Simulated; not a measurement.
# ε₂ of Sb₂Se₃ by PBEsol, LDA and r²SCAN

Antimonselite (Sb₂Se₃), space group Pnma (No. 62), with a = 11.770 Å, b = 3.962 Å and c = 11.620 Å. The same cell was run with PBEsol, LDA and r²SCAN on 2 × 6 × 2 k-points with the bands interpolated in between, for independent particles. The plot shows ε₂ for a field along the crystal's 11.77 Å period.

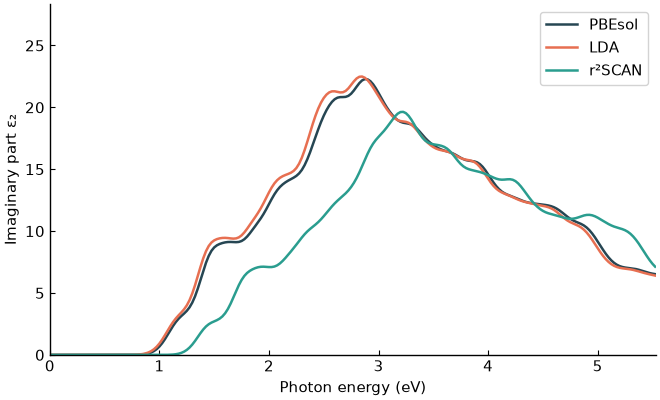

```
functional  smallest vertical gap (eV)  ε∞, field along the crystal's 11.77 Å period  one peak of ε₂ (eV)
    PBEsol                        0.91                                         15.94                  2.9
       LDA                        0.87                                         16.30                  2.8
    r²SCAN                        1.22                                         12.93                  3.2
```

r²SCAN opens the widest vertical gap, 1.22 eV, 0.35 eV more than LDA, and has the lowest ε∞. Local fields are left out. These functionals as a rule give too small a gap, while the missing spin–orbit coupling, sizeable for Sb, as a rule widens it.

Values given without a source come from calculations.

Wall times of the underlying runs (SCF, optical response and bands, Sb2Se3, 20 atoms, k-mesh 2×5×2, dense mesh 2×6×2), all on 8 threads of Arm Neoverse V2, shared host:

| level | cutoff | wall time |
| --- | --- | --- |
| PBEsol | 420 eV | 9.3 min |
| LDA | 420 eV | 9 min |
| r2SCAN | 500 eV | 14 min |
